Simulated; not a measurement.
# Electron bands of PbS

Galena (PbS), cubic, space group Fm3̄m (No. 225), a = 5.931 Å. These bands were taken from a PBE calculation by the program (a plane-wave cutoff of 420 eV and 10 × 10 × 10 k-points). Dots are the computed points. Zero is the top of the valence band.

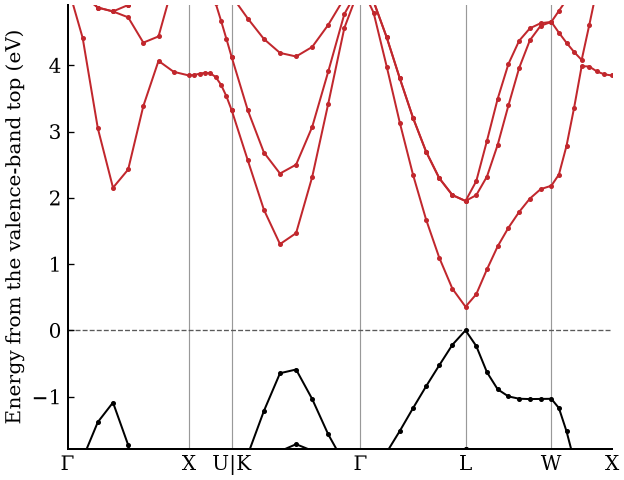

## Exercises

1. Where on the path does the valence band peak?
2. Where is the bottom of the conduction band?
3. Is the gap on this path direct, and how large is it?

## Answers

1. At L.
2. At L.
3. Direct, 0.36 eV.

The run leaves out spin–orbit coupling, which for Pb splits and shifts bands noticeably.

Run times and hardware (PBE, PbS, 2 atoms, k-mesh 10×10×10, cutoff 420 eV), all on 4 threads of Arm Neoverse V1, shared host:

| run | dense mesh | wall time |
| --- | --- | --- |
| SCF | – | 0.75 s |
| SCF, dense-mesh levels and bands, from a saved state | 16×16×16 | 2 s |
